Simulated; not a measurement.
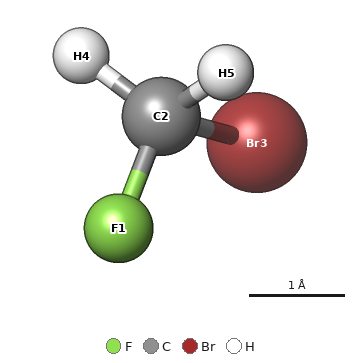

*The structure (ball-and-stick view, seen at a tilt; atoms are numbered from 1 in the order of the input).*

Bond lengths as drawn: Br–C 1.93 Å, C–F 1.35 Å and C–H 1.09 Å.

# CH2BrF: single-point calculation

The run: single-point calculation of CH2BrF, SMILES FCBr. Method and program: RKS PBE-D4/def2-TZVPP.

The geometry is a minimum found at another level. The geometry comes from this level: PBE0-D4/def2-TZVP.

The input
```yaml
crystal:
  periodic: [false, false, false]
  atoms:
    - {symbol: F, position_ang: [0.686867, 1.170676, 0.162973]}
    - {symbol: C, position_ang: [0.149967, -0.066714, 0.076580]}
    - {symbol: Br, position_ang: [-1.544924, -0.012546, -0.855151]}
    - {symbol: H, position_ang: [0.807725, -0.713598, -0.500416]}
    - {symbol: H, position_ang: [-0.049735, -0.451517, 1.074615]}
basis:
  gaussian: {orbitals: def2-TZVPP}
hamiltonian: {xc: pbe, dispersion: d4}
```

Machine: 2 CPU threads, shared host.

What the program printed
```
Functional definition: PBE
  name "PBE"
  cite "Perdew, Burke & Ernzerhof, Phys. Rev. Lett. 77, 3865 (1996) doi:10.1103/PhysRevLett.77.3865"
  parent pbe
  parameter kappa = 0.804
  parameter beta = 0.06672455060314922
  exchange = pbe_x(kappa = kappa, mu = beta*pi^2/3)
  correlation = pbe_c(beta = beta)
830 factors; their error is unknown
mean field evaluation 1: about -73816.3406 eV, gradient 4.0e1 eV
mean field evaluation 2: about -73810.0321 eV, gradient 6.4e1 eV
mean field evaluation 4: about -73819.7482 eV, gradient 3.7e0 eV
mean field evaluation 8: about -73819.7361 eV, gradient 3.7e-1 eV
mean field evaluation 16: about -73819.7363 eV, gradient 2.8e-5 eV
mean field -73819.73626103 eV, -2712.8252707787 hartree, gradient 2.8e-5 eV, S^2 0.000000; 0 other end points of the search recorded, 0 dependent functions left out
reference -73819.73628897 eV, -2712.8252718051 hartree; 26, 26 occupied and 112, 112 virtual orbitals, 830 factors
Total energy: -73819.80289703 eV, -2712.8277196061 hartree
```

Summary

```json
{"quantity": "outcome", "value": "converged"}
{"quantity": "total energy", "value": "−73819.8029 eV"}
{"quantity": "mean-field energy", "value": "−73819.7363 eV"}
{"quantity": "dispersion energy", "value": "−0.0666 eV"}
{"quantity": "SCF solution under orbital rotations", "value": "stable"}
{"quantity": "wall time", "value": "0.85 s (CPU time 1.5 s)"}
{"quantity": "peak memory", "value": "0.17 GiB"}
```
